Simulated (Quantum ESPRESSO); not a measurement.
# Grüneisen parameters and expansion of CaF2 (Fm-3m), part 5 of 8

Aim: how the vibrations of CaF2 shift with volume, and the expansion that follows.

Experimental results on record:
- heat capacity C_P per formula unit 68.7 J/mol/K near room temperature (given in “High-Throughput Prediction of Finite-Temperature Properties using the Quasi-Harmonic Approximation”, 2016, arXiv:1603.06924)

Quantum ESPRESSO 7.5; DFT LDA, scalar-relativistic, plane waves, GBRV ultrasoft pseudopotentials.

So far. Step 4 (Ground state at this cell): On a basis chosen for the relaxed cell the pressure is -0.009 GPa, small enough for phonons. Step 5 (Zone-centre response): The Born charges sum to zero within 0.0011 e; the rest is removed before use. Acoustic frequencies in this log differ from zero by the error of the sum rule, which ph.x does not impose.

## 6. A displaced supercell

System of this step: CaF2. The structure is orthorhombic, space group Imm2 (No. 44). Conventional cell: a = 7.532 Å, b = 10.652 Å, c = 7.532 Å, α = 90.00°, β = 90.00°, γ = 90.00°. Nearest to Ca lie 8 F at 2.29 to 2.32 Å. Nearest to Ca lie 8 F at 2.31 Å. Ca has 8 F at 2.31 Å nearest. F has 4 Ca at 2.29 to 2.31 Å nearest. Farther neighbours and most contacts between anions are not listed.

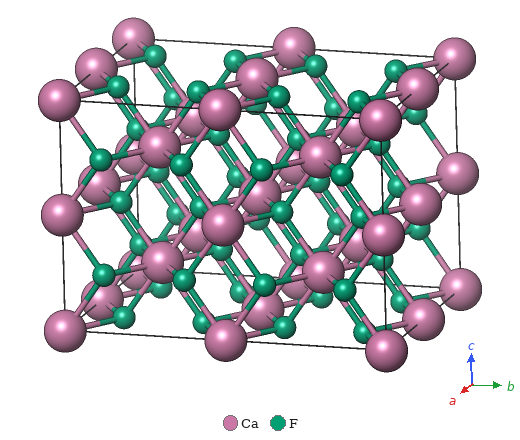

The cell of this step (calcium pink, fluorine teal). Some periodic images of atoms are drawn too.

disp-00001.in

```
&control
   calculation = 'scf'
   prefix = 'x'
   outdir = './tmp'
   pseudo_dir = './pseudo'
   tprnfor = .true.
   disk_io = 'none'
/
&system
   ibrav = 0
   nat = 24
   ntyp = 2
   ecutwfc = 45.0
   ecutrho = 270.0
   occupations = 'fixed'
   nbnd = 98
/
&electrons
   conv_thr = 1.0d-11
   mixing_beta = 0.7
   electron_maxstep = 100
/
ATOMIC_SPECIES
 Ca     40.0780  Ca.upf
 F      18.9984  F.upf
CELL_PARAMETERS angstrom
     0.000000000    5.326060700    5.326060700
     5.326060700    0.000000000    5.326060700
     5.326060700    5.326060700    0.000000000
ATOMIC_POSITIONS crystal
 Ca     0.002655271   0.000000000   0.000000000
 Ca     0.500000000   0.000000000   0.000000000
 Ca     0.000000000   0.500000000   0.000000000
 Ca     0.500000000   0.500000000   0.000000000
 Ca     0.000000000   0.000000000   0.500000000
 Ca     0.500000000   0.000000000   0.500000000
 Ca     0.000000000   0.500000000   0.500000000
 Ca     0.500000000   0.500000000   0.500000000
 F      0.125000000   0.125000000   0.125000000
 F      0.625000000   0.125000000   0.125000000
 F      0.125000000   0.625000000   0.125000000
 F      0.625000000   0.625000000   0.125000000
 F      0.125000000   0.125000000   0.625000000
 F      0.625000000   0.125000000   0.625000000
 F      0.125000000   0.625000000   0.625000000
 F      0.625000000   0.625000000   0.625000000
 F      0.375000000   0.375000000   0.375000000
 F      0.875000000   0.375000000   0.375000000
 F      0.375000000   0.875000000   0.375000000
 F      0.875000000   0.875000000   0.375000000
 F      0.375000000   0.375000000   0.875000000
 F      0.875000000   0.375000000   0.875000000
 F      0.375000000   0.875000000   0.875000000
 F      0.875000000   0.875000000   0.875000000
K_POINTS automatic
 3 3 3 0 0 0
```

The run is started by

```bash
> OMP_NUM_THREADS=1 mpirun -n 4 pw.x -nk 4 -in disp-00001.in > disp-00001.out
```

What it wrote:

```text
[banner, memory and clock lines left out]
Program PWSCF v.7.5

     Message from routine setup:
     using ibrav=0 with symmetry is DISCOURAGED, use correct ibrav instead

     G-vector sticks info

     bravais-lattice index     =            0
     lattice parameter (alat)  =      14.2338  a.u.
     unit-cell volume          =    2039.1301 (a.u.)^3
     number of atoms/cell      =           24
     number of atomic types    =            2
     number of electrons       =       192.00
     number of Kohn-Sham states=           98
     kinetic-energy cutoff     =      45.0000  Ry
     charge density cutoff     =     270.0000  Ry
     scf convergence threshold =      1.0E-11
     mixing beta               =       0.7000
     number of iterations used =            8  plain     mixing
     Exchange-correlation=  SLA  PZ   NOGX NOGC
                           (   1   1   0   0   0   0   0)

     celldm(1)=  14.233771  celldm(2)=   0.000000  celldm(3)=   0.000000
     celldm(4)=   0.000000  celldm(5)=   0.000000  celldm(6)=   0.000000

     crystal axes: (cart. coord. in units of alat)
               a(1) = (   0.000000   0.707107   0.707107 )
               a(2) = (   0.707107   0.000000   0.707107 )
               a(3) = (   0.707107   0.707107   0.000000 )

     reciprocal axes: (cart. coord. in units 2 pi/alat)
               b(1) = ( -0.707107  0.707107  0.707107 )
               b(2) = (  0.707107 -0.707107  0.707107 )
               b(3) = (  0.707107  0.707107 -0.707107 )

     PseudoPot. # 1 for Ca read from file:
     ./pseudo/Ca.upf
     Pseudo is Ultrasoft + core correction, Zval = 10.0
     Using radial grid of  845 points,  6 beta functions with:
                l(1) =   0
                l(2) =   0
                l(3) =   1
                l(4) =   1
                l(5) =   2
                l(6) =   2
     Q(r) pseudized with  8 coefficients,  rinner =    1.500   1.500   1.500
                                                       1.500   1.500

     PseudoPot. # 2 for F  read from file:
     ./pseudo/F.upf
     Pseudo is Ultrasoft, Zval =  7.0
     Using radial grid of  799 points,  4 beta functions with:
                l(1) =   0
                l(2) =   0
                l(3) =   1
                l(4) =   1
     Q(r) pseudized with  8 coefficients,  rinner =    0.950   0.950   0.950

     atomic species   valence    mass     pseudopotential
     Ca               10.00    40.07800     Ca( 1.00)
     F                 7.00    18.99840     F ( 1.00)

      4 Sym. Ops. (no inversion) found

   Cartesian axes

     site n.     atom                  positions (alat units)
         1        Ca     tau(   1) = (   0.0000000   0.0018776   0.0018776  )
         2        Ca     tau(   2) = (   0.0000000   0.3535534   0.3535534  )
         3        Ca     tau(   3) = (   0.3535534   0.0000000   0.3535534  )
         4        Ca     tau(   4) = (   0.3535534   0.3535534   0.7071068  )
         5        Ca     tau(   5) = (   0.3535534   0.3535534   0.0000000  )
         6        Ca     tau(   6) = (   0.3535534   0.7071068   0.3535534  )
         7        Ca     tau(   7) = (   0.7071068   0.3535534   0.3535534  )
         8        Ca     tau(   8) = (   0.7071068   0.7071068   0.7071068  )
         9        F      tau(   9) = (   0.1767767   0.1767767   0.1767767  )
        10        F      tau(  10) = (   0.1767767   0.5303301   0.5303301  )
        11        F      tau(  11) = (   0.5303301   0.1767767   0.5303301  )
        12        F      tau(  12) = (   0.5303301   0.5303301   0.8838835  )
        13        F      tau(  13) = (   0.5303301   0.5303301   0.1767767  )
        14        F      tau(  14) = (   0.5303301   0.8838835   0.5303301  )
        15        F      tau(  15) = (   0.8838835   0.5303301   0.5303301  )
        16        F      tau(  16) = (   0.8838835   0.8838835   0.8838835  )
        17        F      tau(  17) = (   0.5303301   0.5303301   0.5303301  )
        18        F      tau(  18) = (   0.5303301   0.8838835   0.8838835  )
        19        F      tau(  19) = (   0.8838835   0.5303301   0.8838835  )
        20        F      tau(  20) = (   0.8838835   0.8838835   1.2374369  )
        21        F      tau(  21) = (   0.8838835   0.8838835   0.5303301  )
        22        F      tau(  22) = (   0.8838835   1.2374369   0.8838835  )
        23        F      tau(  23) = (   1.2374369   0.8838835   0.8838835  )
        24        F      tau(  24) = (   1.2374369   1.2374369   1.2374369  )

     number of k points=     8
                       cart. coord. in units 2pi/alat
        k(    1) = (   0.0000000   0.0000000   0.0000000), wk =   0.0740741
        k(    2) = (   0.2357023   0.2357023  -0.2357023), wk =   0.2962963
        k(    3) = (   0.4714045   0.0000000  -0.0000000), wk =   0.1481481
        k(    4) = (  -0.0000000  -0.4714045   0.4714045), wk =   0.1481481
        k(    5) = (   0.2357023   0.2357023   0.2357023), wk =   0.2962963
        k(    6) = (  -0.0000000   0.4714045   0.0000000), wk =   0.2962963
        k(    7) = (  -0.4714045  -0.0000000  -0.4714045), wk =   0.5925926
        k(    8) = (   0.0000000   0.4714045   0.4714045), wk =   0.1481481

     Dense  grid:   153133 G-vectors     FFT dimensions: (  75,  75,  75)

     Smooth grid:    83227 G-vectors     FFT dimensions: (  64,  64,  64)

     Check: negative core charge=   -0.000002

     Initial potential from superposition of free atoms

     starting charge     191.9622, renormalised to     192.0000
     Starting wfcs are  144 randomized atomic wfcs

     per-process dynamical memory:   163.4 Mb

     Self-consistent Calculation

     iteration #  1     ecut=    45.00 Ry     beta= 0.70
     Davidson diagonalization with overlap
     ethr =  1.00E-02,  avg # of iterations =  2.0

     total energy              =   -1379.68535784 Ry
     estimated scf accuracy    <       2.39769483 Ry

     iteration #  2     ecut=    45.00 Ry     beta= 0.70
     Davidson diagonalization with overlap
     ethr =  1.25E-03,  avg # of iterations =  3.0

     total energy              =   -1380.28167055 Ry
     estimated scf accuracy    <       2.45019505 Ry

     iteration #  3     ecut=    45.00 Ry     beta= 0.70
     Davidson diagonalization with overlap
     ethr =  1.25E-03,  avg # of iterations =  2.0

     total energy              =   -1380.74365365 Ry
     estimated scf accuracy    <       0.01203043 Ry

     iteration #  4     ecut=    45.00 Ry     beta= 0.70
     Davidson diagonalization with overlap
     ethr =  6.27E-06,  avg # of iterations =  6.2

     total energy              =   -1380.75341407 Ry
     estimated scf accuracy    <       0.01948951 Ry

     iteration #  5     ecut=    45.00 Ry     beta= 0.70
     Davidson diagonalization with overlap
     ethr =  6.27E-06,  avg # of iterations =  2.0

     total energy              =   -1380.75441547 Ry
     estimated scf accuracy    <       0.00223906 Ry

     iteration #  6     ecut=    45.00 Ry     beta= 0.70
     Davidson diagonalization with overlap
     ethr =  1.17E-06,  avg # of iterations =  2.4

     total energy              =   -1380.75481040 Ry
     estimated scf accuracy    <       0.00008454 Ry

     iteration #  7     ecut=    45.00 Ry     beta= 0.70
     Davidson diagonalization with overlap
     ethr =  4.40E-08,  avg # of iterations =  4.0

     total energy              =   -1380.75483988 Ry
     estimated scf accuracy    <       0.00000359 Ry

     iteration #  8     ecut=    45.00 Ry     beta= 0.70
     Davidson diagonalization with overlap
     ethr =  1.87E-09,  avg # of iterations =  3.9

     total energy              =   -1380.75484209 Ry
     estimated scf accuracy    <       0.00000072 Ry

     iteration #  9     ecut=    45.00 Ry     beta= 0.70
     Davidson diagonalization with overlap
     ethr =  3.76E-10,  avg # of iterations =  1.9

     total energy              =   -1380.75484172 Ry
     estimated scf accuracy    <       0.00000044 Ry

     iteration # 10     ecut=    45.00 Ry     beta= 0.70
     Davidson diagonalization with overlap
     ethr =  2.30E-10,  avg # of iterations =  2.0

     total energy              =   -1380.75484168 Ry
     estimated scf accuracy    <       0.00000013 Ry

     iteration # 11     ecut=    45.00 Ry     beta= 0.70
     Davidson diagonalization with overlap
     ethr =  7.03E-11,  avg # of iterations =  2.0

     total energy              =   -1380.75484170 Ry
     estimated scf accuracy    <          3.5E-09 Ry

     iteration # 12     ecut=    45.00 Ry     beta= 0.70
     Davidson diagonalization with overlap
     ethr =  1.81E-12,  avg # of iterations =  3.5

     total energy              =   -1380.75484170 Ry
     estimated scf accuracy    <          3.8E-11 Ry

     iteration # 13     ecut=    45.00 Ry     beta= 0.70
     Davidson diagonalization with overlap
     ethr =  1.00E-13,  avg # of iterations =  2.6

     total energy              =   -1380.75484170 Ry
     estimated scf accuracy    <          5.1E-11 Ry

     iteration # 14     ecut=    45.00 Ry     beta= 0.70
     Davidson diagonalization with overlap
     ethr =  1.00E-13,  avg # of iterations =  1.0

     total energy              =   -1380.75484170 Ry
     estimated scf accuracy    <          1.4E-11 Ry

     iteration # 15     ecut=    45.00 Ry     beta= 0.70
     Davidson diagonalization with overlap
     ethr =  1.00E-13,  avg # of iterations =  1.0

     End of self-consistent calculation

          k = 0.0000 0.0000 0.0000 ( 10417 PWs)   bands (ev):

   -31.4639 -31.4083 -31.4083 -31.4083 -31.4081 -31.3899 -31.3899 -31.3898
   -16.4848 -16.4840 -16.4831 -16.2379 -16.2370 -16.2352 -16.2351 -16.0347
   -15.6318 -15.6318 -15.6315 -15.6307 -15.4871 -15.4870 -15.4866 -15.0965
   -12.8032 -12.8032 -12.8032 -12.8031 -12.8030 -12.8030 -12.7086 -12.7086
   -12.7086 -12.7086 -12.7086 -12.7084 -12.7084 -12.7084 -12.6461 -12.6461
   -12.6460 -12.0151 -12.0151 -12.0150 -12.0149 -11.7860 -11.7859 -11.7859
     0.6353   0.6353   0.6355   1.2852   1.2852   1.2854   1.9140   1.9165
     1.9178   1.9179   1.9199   1.9210   1.9527   1.9537   1.9537   1.9544
     1.9557   1.9565   1.9571   1.9603   2.2838   2.2852   2.2857   2.2859
     2.3347   2.3347   2.3354   2.3363   2.8036   2.8038   2.8038   2.8039
     2.8039   2.8040   2.8041   2.8043   3.2827   3.2841   3.2842   3.2845
     3.2848   3.2848   3.4331   3.4333   3.4341   3.7051   3.7052   3.7058
    11.0604  11.7759

          k = 0.2357 0.2357-0.2357 ( 10399 PWs)   bands (ev):

   -31.4501 -31.4222 -31.4038 -31.4037 -31.4035 -31.3946 -31.3946 -31.3943
   -16.3688 -16.3670 -16.3659 -16.2330 -16.2125 -16.2116 -16.2085 -16.1213
   -15.7283 -15.7263 -15.7248 -15.6242 -15.6218 -15.6203 -15.4573 -15.1907
   -12.7798 -12.7797 -12.7797 -12.7325 -12.7324 -12.7324 -12.6932 -12.6932
[...]
11.7640  12.0113

          k = 0.4714 0.0000-0.0000 ( 10382 PWs)   bands (ev):

[...]
12.0265  12.0320

          k =-0.0000-0.4714 0.4714 ( 10395 PWs)   bands (ev):

[...]
12.2048  12.2614

          k = 0.2357 0.2357 0.2357 ( 10399 PWs)   bands (ev):

[...]
11.7640  12.0124

          k =-0.0000 0.4714 0.0000 ( 10382 PWs)   bands (ev):

[...]
12.0281  12.0320

          k =-0.4714-0.0000-0.4714 ( 10395 PWs)   bands (ev):

[...]
12.2069  12.2613

          k = 0.0000 0.4714 0.4714 ( 10395 PWs)   bands (ev):

[...]
-12.6504 -12.6504 -12.6186 -12.5197 -12.5195 -12.3840 -12.3554 -12.3313
   -12.3312 -12.2123 -12.2121 -12.1748 -12.1747 -12.1426 -12.1220 -12.1218
     1.1461   1.3666   1.3669   1.4021   1.4066   1.4125   1.4317   1.4326
     1.5463   1.5471   1.5998   1.6001   1.6151   1.6153   1.7417   1.7739
     1.9781   1.9788   2.0310   2.0574   2.0609   2.1808   2.3903   2.3988
     2.4135   2.4237   2.5310   2.6100   2.6107   2.7369   2.8980   2.9029
     2.9197   3.0138   3.0153   3.1315   3.2726   3.2741   3.3003   3.3036
     3.3341   3.3359   3.3793   3.3796   3.4259   3.4336   3.4734   3.5287
    12.2097  12.2600

     highest occupied, lowest unoccupied level (ev):     3.7058   11.0604

!    total energy              =   -1380.75484170 Ry
     estimated scf accuracy    <          4.4E-13 Ry

     The total energy is the sum of the following terms:
     one-electron contribution =    -508.69913434 Ry
     hartree contribution      =     355.38119129 Ry
     xc contribution           =    -242.51332115 Ry
     ewald contribution        =    -984.92357751 Ry

     convergence has been achieved in  15 iterations

     Forces acting on atoms (cartesian axes, Ry/au):

     atom    1 type  1   force =    -0.00000000   -0.00497828   -0.00497828
     atom    2 type  1   force =     0.00000000    0.00164017    0.00164017
     atom    3 type  1   force =     0.00088785   -0.00057991    0.00075218
     atom    4 type  1   force =    -0.00088785    0.00075218   -0.00057991
     atom    5 type  1   force =     0.00088785    0.00075218   -0.00057991
     atom    6 type  1   force =    -0.00088785   -0.00057991    0.00075218
     atom    7 type  1   force =    -0.00000000   -0.00013557   -0.00013557
     atom    8 type  1   force =    -0.00000000    0.00005897    0.00005897
     atom    9 type  2   force =     0.00032469    0.00066316    0.00066316
     atom   10 type  2   force =    -0.00022650    0.00056362    0.00056362
     atom   11 type  2   force =     0.00000103    0.00033523    0.00034141
     atom   12 type  2   force =     0.00000221   -0.00018597   -0.00018267
     atom   13 type  2   force =     0.00000103    0.00034141    0.00033523
     atom   14 type  2   force =     0.00000221   -0.00018267   -0.00018597
     atom   15 type  2   force =    -0.00018340    0.00000129    0.00000129
     atom   16 type  2   force =     0.00018554   -0.00000098   -0.00000098
     atom   17 type  2   force =     0.00018340    0.00000129    0.00000129
     atom   18 type  2   force =    -0.00018554   -0.00000098   -0.00000098
     atom   19 type  2   force =    -0.00000221   -0.00018597   -0.00018267
     atom   20 type  2   force =    -0.00000103    0.00033523    0.00034141
     atom   21 type  2   force =    -0.00000221   -0.00018267   -0.00018597
     atom   22 type  2   force =    -0.00000103    0.00034141    0.00033523
     atom   23 type  2   force =    -0.00032469    0.00066316    0.00066316
     atom   24 type  2   force =     0.00022650    0.00056362    0.00056362

     Total force =     0.008150     Total SCF correction =     0.000000
     Message from routine punch:
     Nothing written, as per user request (disk_io='none')
```

Wall time 2.5 min (4 MPI ranks of Intel Xeon at 2.70GHz, shared host); 10 min of CPU time.

Numbers from this step:

```
gap on the k-mesh : 7.355 eV
```

Force by atom:

```
atom  x (eV/Å)  y (eV/Å)  z (eV/Å)   size
 Ca1     0.000    -0.128    -0.128  0.181
 Ca2     0.000     0.042     0.042  0.060
 Ca3     0.023    -0.015     0.019  0.033
 Ca4    -0.023     0.019    -0.015  0.033
 Ca5     0.023     0.019    -0.015  0.033
 Ca6    -0.023    -0.015     0.019  0.033
 Ca7     0.000    -0.003    -0.003  0.005
 Ca8     0.000     0.002     0.002  0.002
  F9     0.008     0.017     0.017  0.026
 F10    -0.006     0.014     0.014  0.021
 F11     0.000     0.009     0.009  0.012
 F12     0.000    -0.005    -0.005  0.007
 F13     0.000     0.009     0.009  0.012
 F14     0.000    -0.005    -0.005  0.007
 F15    -0.005     0.000     0.000  0.005
 F16     0.005     0.000     0.000  0.005
 F17     0.005     0.000     0.000  0.005
 F18    -0.005     0.000     0.000  0.005
 F19     0.000    -0.005    -0.005  0.007
 F20     0.000     0.009     0.009  0.012
 F21     0.000    -0.005    -0.005  0.007
 F22     0.000     0.009     0.009  0.012
 F23    -0.008     0.017     0.017  0.026
 F24     0.006     0.014     0.014  0.021
```

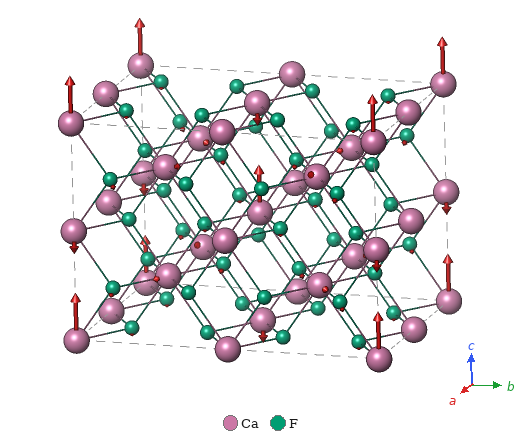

Force as arrows, the longest 0.181 eV/Å. Some periodic images of atoms are drawn too.

At this level the gap is 7.35 eV on the k-mesh of the self-consistent run, which can miss the band edges.

## 7. A displaced supercell

One atom (for the harmonic constants) or a pair of atoms (for the cubic ones) is moved by a few hundredths of an ångström; the forces on all atoms give a column of force constants. The threshold is tight because the forces are small.

disp-00002.in, as its differences from disp-00001.in of step 6:

```diff
@@ -30,3 +30,3 @@
 ATOMIC_POSITIONS crystal
- Ca     0.002655271   0.000000000   0.000000000
+ Ca     0.000000000   0.000000000   0.000000000
  Ca     0.500000000   0.000000000   0.000000000
@@ -38,3 +38,3 @@
  Ca     0.500000000   0.500000000   0.500000000
- F      0.125000000   0.125000000   0.125000000
+ F      0.127655271   0.125000000   0.125000000
  F      0.625000000   0.125000000   0.125000000
```

The run is started by

```bash
> OMP_NUM_THREADS=1 mpirun -n 4 pw.x -nk 4 -in disp-00002.in > disp-00002.out
```

What it wrote:

```text
[banner, memory and clock lines left out]
Program PWSCF v.7.5

     Message from routine setup:
     using ibrav=0 with symmetry is DISCOURAGED, use correct ibrav instead

     G-vector sticks info

     bravais-lattice index     =            0
     lattice parameter (alat)  =      14.2338  a.u.
     unit-cell volume          =    2039.1301 (a.u.)^3
     number of atoms/cell      =           24
     number of atomic types    =            2
     number of electrons       =       192.00
[...]
atom    1 type  1   force =     0.00022399    0.00056677    0.00056677
     atom    2 type  1   force =    -0.00032696    0.00065958    0.00065958
     atom    3 type  1   force =     0.00000064    0.00033722    0.00033933
[...]
atom   23 type  2   force =     0.00000605   -0.00019293   -0.00019293
     atom   24 type  2   force =    -0.00000705    0.00032574    0.00032574

     Total force =     0.005291     Total SCF correction =     0.000000
     Message from routine punch:
     Nothing written, as per user request (disk_io='none')
[key lines of the parts left out:]
!    total energy              =   -1380.75488758 Ry
convergence has been achieved in  15 iterations
```

The job ended after 3.7 min (4 MPI ranks; 15 min of CPU time).

[end of part 5 of 8]

[Logs are printed without paths, hosts, clocks, repeated set-up lines and the standing remarks that a program may print on its own settings, such as how far it seeks lower states.]

[Hosts, paths, dates, database ids (printed as entryN), source tags and the programs' standing remarks are cut or masked in the printed files.]

[A step with changed settings may run another functional than the one named; its input shows which.]

[Of the runs on displaced cells, only some may be shown.]
